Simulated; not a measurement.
# The cluster NbO₂−: trial inputs and their diagnosis

Aim: try 2 inputs for the cluster NbO₂− as typed, read how each ends, and find what has to change.

Computed with an electronic-structure code, Gaussian basis. Level: the settings change from run to run.

**1. The geometry**

The structure was relaxed beforehand with r2SCAN-D4 in a triple-zeta def2 set. Nb takes a core potential in def2 sets; no spin-orbit term is included.

3 atoms, charge -1, spin multiplicity 1.

Atoms are counted from 1 here; the program's logs count them from 0.

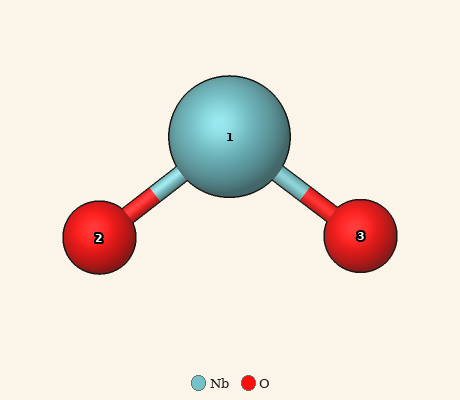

The structure; niobium teal, oxygen red; atoms are numbered from 1 in the order of the file.

**2. Input 1**

File in.yaml:

```yaml
crystal:
  periodic: [false, false, false]
  atoms:
    - {symbol: Nb, position_ang: [-0.538100, 0.452379, -0.013400]}
    - {symbol: O, position_ang: [-0.615275, -1.278500, -0.007415]}
    - {symbol: O, position_ang: [1.153375, 0.826121, 0.020814]}
basis:
  gaussian: {orbitals: def2-mTZVPP}
total_charge: 2
magnetization: {spin_polarized: true, initial_magnetization: 1}
hamiltonian: {xc: {name: BHLYP}, dispersion: d3bjatm}
accuracy: high
```

Command:

```sh
> dft run in.yaml --threads 4 --pin off --events-out ev --progress --plain --max-ram 3916MiB
```

What it wrote:

```text
Functional definition: BHLYP
  name "BHLYP"
  cite "Becke, J. Chem. Phys. 98, 1372 (1993) doi:10.1063/1.464304"
  cite "Becke, Phys. Rev. A 38, 3098 (1988) doi:10.1103/PhysRevA.38.3098"
  cite "Lee, Yang & Parr, Phys. Rev. B 37, 785 (1988) doi:10.1103/PhysRevB.37.785"
  parameter a = 0.5
  exchange = (1 - a)*b88_x + a*exact_x
  correlation = lyp_c
1547 factors; integrals over basis functions are off by at most 3.4e-9 eV
mean field evaluation 1: about -5573.4315 eV, gradient 1.0e2 eV
mean field evaluation 2: about -5204.0964 eV, gradient 2.6e2 eV
mean field evaluation 4: about -5615.3871 eV, gradient 5.5e0 eV
mean field evaluation 8: about -5615.6366 eV, gradient 7.1e-1 eV
mean field evaluation 16: about -5615.6952 eV, gradient 2.0e-2 eV
mean field evaluation 32: about -5615.6952 eV, gradient 1.8e-6 eV
mean field -5615.69519741 eV, -206.3729920498 hartree, gradient 8.5e-8 eV, S^2 1.008845; 1 other end points of the search recorded, 0 dependent functions left out
reference -5615.69522358 eV, -206.3729930118 hartree; 14, 13 occupied and 67, 68 virtual orbitals, 1547 factors
Total energy: -5615.77839956 eV, -206.3760496723 hartree
```

It took 4.3 s on 4 threads of Arm Neoverse V2, shared host.

What is wrong: It ended without an error, which proves nothing about the input. The charge is far from anything that the molecule holds. The typed spin has to follow the charge. It asks for charge +2; the species has -1. Its energy belongs to another ion. To mend it, type the charge that the molecule really has.

**3. Input 2**

File in.yaml:

```yaml
crystal:
  periodic: [false, false, false]
  atoms:
    - {symbol: Nb, position_ang: [-0.538100, 0.452379, -0.013400]}
    - {symbol: O, position_ang: [-0.615275, -1.278500, -0.007415]}
    - {symbol: O, position_ang: [1.153375, 0.826121, 0.020814]}
basis:
  gaussian: {orbitals: def2-SVPD, final_grid: {core_spheres: 1, valence_spheres: 1, degree: 1}}
magnetization: {spin_polarized: true, initial_magnetization: 1}
hamiltonian: {xc: {name: PBE}}
accuracy: high
output: {forces: true}
```

The command is unchanged.

What it wrote, shortened:

```text
Functional definition: PBE
  name "PBE"
  cite "Perdew, Burke & Ernzerhof, Phys. Rev. Lett. 77, 3865 (1996) doi:10.1103/PhysRevLett.77.3865"
  parent pbe
[...]
1540 factors; integrals over basis functions are off by at most 2.8e-9 eV
[...]
mean field -5803.14657403 eV, -213.2617030817 hartree, gradient 1.7e-8 eV, S^2 3.073430; 21 other end points of the search recorded, 0 dependent functions left out
[...]
reference -5803.14657778 eV, -213.2617032193 hartree; 15, 14 occupied and 65, 66 virtual orbitals, 1540 factors
Total energy: -5803.14657778 eV, -213.2617032193 hartree
Atom 0 at    -0.538100     0.452379    -0.013400 Å, force   -50.327871    42.310577    -1.253256 eV/Å
Atom 1 at    -0.615275    -1.278500    -0.007415 Å, force    19.050813   -28.429656     0.529058 eV/Å
Atom 2 at     1.153375     0.826121     0.020814 Å, force    31.277057   -13.880921     0.724198 eV/Å
Dipole moment:    -0.375630     0.315791    -0.009354 e Å
```

Run time: 10 s. Hardware: 4 threads of Arm Neoverse V2, shared host.

Diagnosis: The run converged, but a converged run isn't a right one. The integration grid is far too coarse. It also asks for charge 0 and multiplicity 2, another species or state than the molecule above. Its energy carries the error of the grid. Fix: drop final_grid and take the default grid, and set charge and spin to those of the species named.

**4. How the tries ended**

```csv
input,level,ended,cause,time
1,BHLYP/def2-mTZVPP,converged,the charge is far from anything that the molecule holds,4.3 s
2,PBE/def2-SVPD,converged,the integration grid is far too coarse,10 s
```

In words: 2 converged. The dangerous case is the input that converges on a wrong geometry, charge, spin, basis or grid: often only a look at the input shows it.
